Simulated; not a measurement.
# Li₂MnBr₄: which moments are parallel?

Li₂MnBr₄, orthorhombic, space group Cmmm (No. 65). Collinear spins, PBEsol+U. Arrows show the moments; their direction in space is only a way to draw them. Other atoms are drawn small. Thin lines mark a cell that repeats in the calculation.

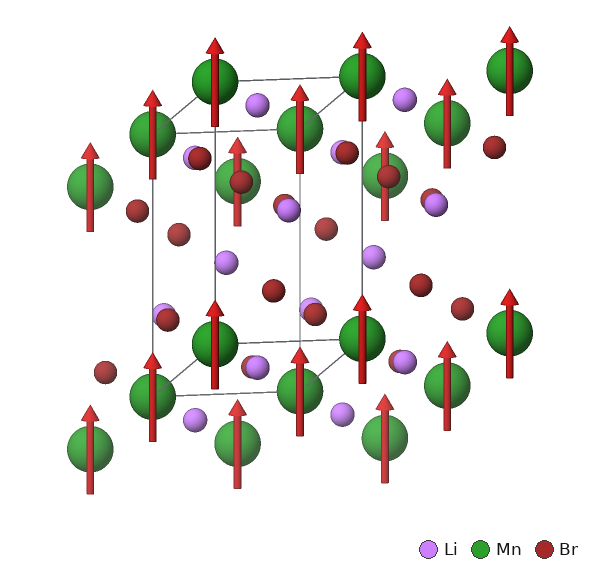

The Mn atoms carry 4.54 μB each, as the program attributes them to the atoms. The cell that ran holds one such atom, so the moments of all Mn atoms are parallel by construction. One run doesn't tell whether another order has a lower energy.

Measured cost: 21 s on 4 threads of Arm Neoverse V1, shared host (SCF, PBEsol+U, spin-polarised, Li2MnBr4, 7 atoms, k-mesh 6×6×8, cutoff 420 eV).
